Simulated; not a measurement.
# Neighbours in Th₂N₂Te, shell by shell

Th₂N₂Te in the tetragonal space group I4/mmm, a = 4.035 Å and c = 12.809 Å. Cell and atoms were relaxed with LDA.

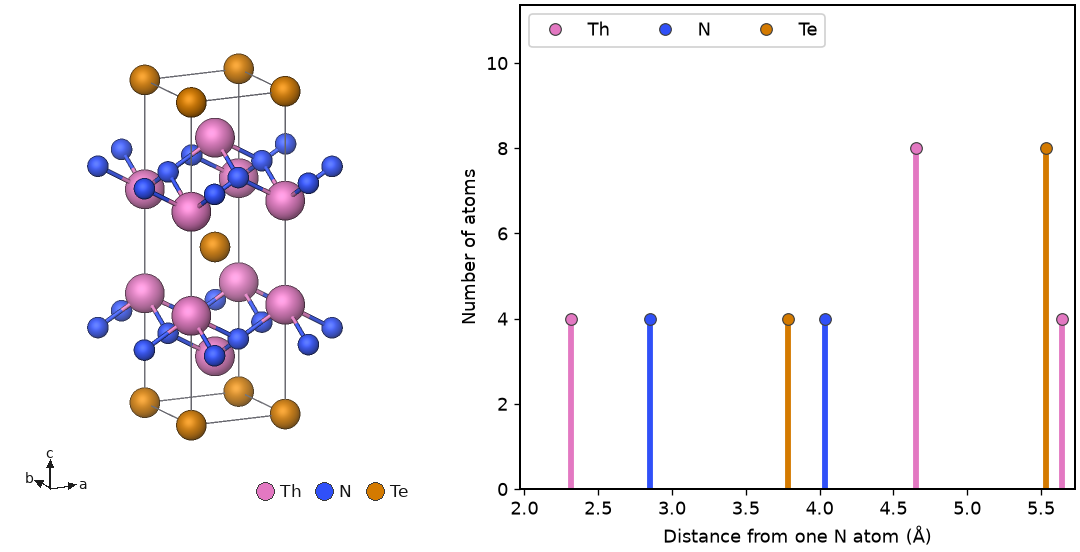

Counting outward from one N, the atoms come in shells: 4 Th at 2.32 Å, 4 N at 2.85 Å, 4 Te at 3.78 Å and 4 N at 4.03 Å. A pair distribution function has its peaks at these distances, each broadened by the atoms' motion. The nearest other N atoms lie 2.85 Å away, 1.23 times as far as the first shell.

```
distance (Å)  element  atoms
       2.316       Th      4
       2.853        N      4
       3.785       Te      4
       4.035        N      4
       4.652       Th      8
       5.532       Te      8
       5.640       Th      4
```

The relaxed cell's volume is 4.4 % smaller than the measured one.

Measured cost: 2.3 min on 2 threads of Arm Neoverse N1, shared host (cell relaxation, LDA, Th2TeN2, 5 atoms, k-mesh 9×9×9, cutoff 420 eV).
